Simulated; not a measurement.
## Single-point calculation, with input and output: C2H8O2Si

System: C2H8O2Si.
Method: RKS r2SCAN/def2-SVPD.

Some settings of this run were made unusual or wrong on purpose. The geometry comes from this level: PBE0-D4/def2-TZVP.

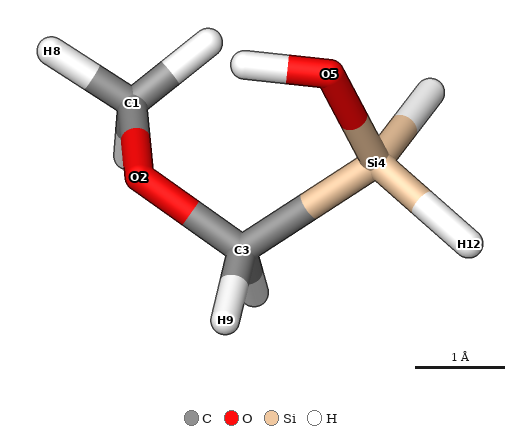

**Figure 1.** The input geometry (stick view, seen at a tilt; atoms are numbered from 1 in the order of the input). Bond lengths as drawn: C–H 1.09 to 1.10 Å, C–O 1.40 to 1.42 Å, C–Si 1.90 Å, H–O 0.96 Å, H–Si 1.49 Å and O–Si 1.65 Å.

## What the run reported

- outcome: converged
- total energy: −14209.5544 eV
- SCF solution under orbital rotations: stable
- hardware: 4 threads of Arm Neoverse V2, 23 GiB of memory available, shared host
- wall time: 6.5 s (CPU time 22 s)
- peak memory: 0.52 GiB

A setting was made wrong on purpose: grid. The program still converged; that alone doesn't make its numbers results for the intended system.

## Input
```yaml
crystal:
  periodic: [false, false, false]
  atoms:
    - {symbol: C, position_ang: [-1.275265, -0.830192, 0.931712]}
    - {symbol: O, position_ang: [-0.325472, 0.167143, 1.202808]}
    - {symbol: C, position_ang: [0.913849, -0.059254, 0.542659]}
    - {symbol: Si, position_ang: [0.809645, 0.481835, -1.274023]}
    - {symbol: O, position_ang: [-0.115535, 1.844803, -1.291679]}
    - {symbol: H, position_ang: [-1.511156, -0.899471, -0.139137]}
    - {symbol: H, position_ang: [-0.923803, -1.814493, 1.269239]}
    - {symbol: H, position_ang: [-2.183642, -0.571697, 1.476183]}
    - {symbol: H, position_ang: [1.649477, 0.570123, 1.052959]}
    - {symbol: H, position_ang: [1.242307, -1.100881, 0.669821]}
    - {symbol: H, position_ang: [0.204609, -0.569819, -2.138374]}
    - {symbol: H, position_ang: [2.164578, 0.788253, -1.801070]}
    - {symbol: H, position_ang: [-0.628992, 1.958850, -0.486497]}
basis:
  gaussian: {orbitals: def2-SVPD, final_grid: {core_spheres: 1, valence_spheres: 1, degree: 1}}
hamiltonian: {xc: {name: r2SCAN}}
```

Run as:
```bash
dft run in.yaml --threads 4 --pin off --events-out ev --progress --plain --max-ram 10444MiB
```

## Output
```
Functional definition: r2SCAN
  name "r2SCAN"
  cite "Furness, Kaplan, Ning, Perdew & Sun, J. Phys. Chem. Lett. 11, 8208 (2020) doi:10.1021/acs.jpclett.0c02405"
  cite "Furness, Kaplan, Ning, Perdew & Sun, J. Phys. Chem. Lett. 11, 9248 (2020) doi:10.1021/acs.jpclett.0c03077"
  parent r2scan
  parameter k0 = 0.174
  parameter k1 = 0.065
  parameter a1 = 4.9479
  exchange = r2scan_x(k0 = k0, k1 = k1, a1 = a1)
  correlation = r2scan_c
1448 factors; their error is unknown
mean field evaluation 1: about -14155.7350 eV, gradient 7.1e1 eV
mean field evaluation 2: about -14133.8537 eV, gradient 1.2e2 eV
mean field evaluation 4: about -14165.6406 eV, gradient 6.7e0 eV
mean field evaluation 8: about -14104.8788 eV, gradient 1.2e2 eV
mean field evaluation 16: about -14196.0701 eV, gradient 2.2e1 eV
a density is far from that of the atoms, so the factors are made again for it
2054 factors; integrals over basis functions are off by at most 5.8e-4 eV
mean field evaluation 32: about -14104.8183 eV, gradient 1.2e2 eV
mean field -14209.55439911 eV, -522.1914925853 hartree, gradient 1.8e-5 eV, S^2 0.000000; 0 other end points of the search recorded, 0 dependent functions left out
reference -14209.55440504 eV, -522.1914928033 hartree; 25, 25 occupied and 149, 149 virtual orbitals, 2054 factors
Total energy: -14209.55440504 eV, -522.1914928033 hartree
```
